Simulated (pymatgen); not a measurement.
# GeI₂ seen with X-rays and with neutrons

GeI₂, trigonal, space group P3̄m1 (No. 164); a = 4.130 Å and c = 6.790 Å. Both patterns were computed from this one structure by kinematic theory, for Cu Kα radiation (1.5418 Å) and neutrons of 2.41 Å (nuclear scattering alone). The axis d doesn’t depend on the wavelength, so lines of the same planes stand at the same place.

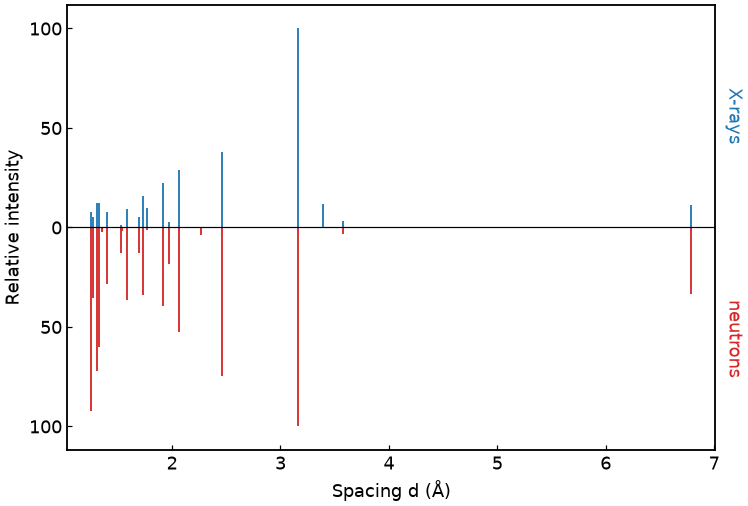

(011), at d = 3.164 Å, is the strongest line with both in the range shown. (212) goes from 8 % with X-rays to 92 % with neutrons. X-rays scatter from electrons, so I with 53 of them outweighs Ge with 32, and the atoms' scattering falls off towards small d. Neutrons scatter from nuclei, without such a fall-off, and with scattering lengths that have nothing to do with the number of electrons: 5.3 fm for I and 8.2 fm for Ge. The X-ray pattern was computed with B factors of 0.4 to 0.5 Å², the neutron pattern with a B factor of 1.1 Å². Both patterns are scaled to their strongest line in the range shown; lines under about 1 % are missing.

Measured cost of the runs behind these results (pymatgen, GeI2), all on 1 thread of Intel Xeon 6975P-C (Granite Rapids), shared host:

| run | wall time |
| --- | --- |
| X-ray powder pattern | 2.4 s |
| neutron powder pattern | 2.3 s |
